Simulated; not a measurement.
# Magnetic order in a calculation of YMn₂

YMn₂ (space group Fd3̄m, No. 227). Collinear spins, PBEsol. Arrows show the moments; their direction in space is only a way to draw them. Other atoms are drawn small. Thin lines mark a cell that repeats in the calculation.

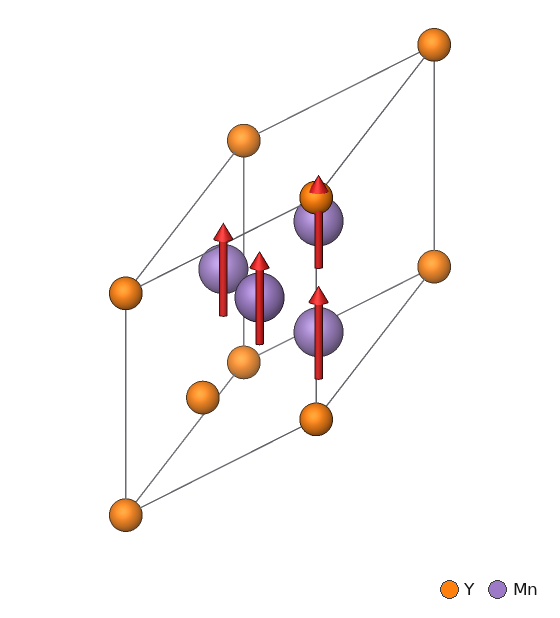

The Mn atoms carry 2.99 μB each, as the program attributes them to the atoms. Weaker moments, up to 0.33 μB on Y, have no arrow. All Mn moments point the same way: the order is ferromagnetic. One run doesn't tell whether another order has a lower energy.

Run time: 10 s on 4 threads of Arm Neoverse V1, shared host (SCF, PBEsol, spin-polarised, YMn2, 6 atoms, k-mesh 8×8×8, cutoff 420 eV).
